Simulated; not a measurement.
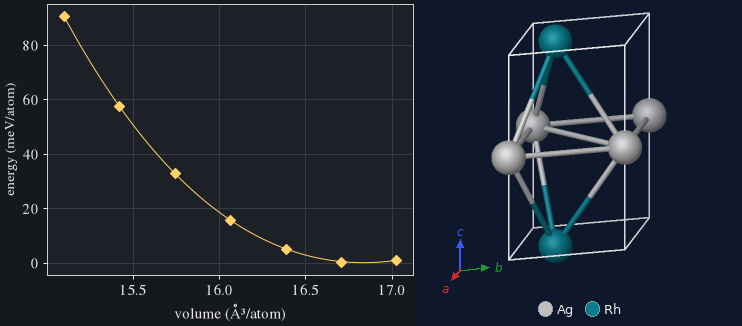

Plotted: energy against volume for AgRh, space group P-6m2 (No. 187). The conventional cell is drawn beside the plot.

Structure:
```
CELL_PARAMETERS angstrom
2.77759 0.00000 0.00000
-1.38879 2.40546 0.00000
0.00000 0.00000 4.80860
ATOMIC_POSITIONS crystal
Ag 0.00000 0.00000 0.50000
Rh 0.66667 0.33333 0.00000
```

Method: all-electron LAPW DFT, no spin polarisation; energies at scaled volumes of the given cell, shape and fractions fixed, counted from the fit's minimum, third-order Birch-Murnaghan fit. Level: BLYP.

k mesh 11×11×6; occupations Methfessel–Paxton; smearing width 0.1 eV; potentials all electron LAPW, scalar relativistic; program settings basis error eV/atom 0.001.

From this curve and the settings, what does the calculation give for the pressure at the same points?

The pressure falls from 18.81 GPa at volume 15.10 Å³/atom to −1.40 GPa at 17.03 Å³/atom, and changes sign near 16.84 Å³/atom.

| volume (Å³/atom) | pressure (GPa) |
| --- | --- |
| 15.10 | 18.81 |
| 15.42 | 14.32 |
| 15.74 | 10.35 |
| 16.06 | 6.85 |
| 16.39 | 3.75 |
| 16.71 | 1.01 |
| 17.03 | −1.40 |

Limits of the calculation: shape and atomic fractions are frozen while scaling, which makes layered, chain and framework solids too stiff.

Timing: the BLYP equation of state behind this (2 atoms in its input) took 2.4 min of wall time on one thread of Intel Xeon 6975P-C (Granite Rapids). The host was shared with other jobs. The program was a development build.
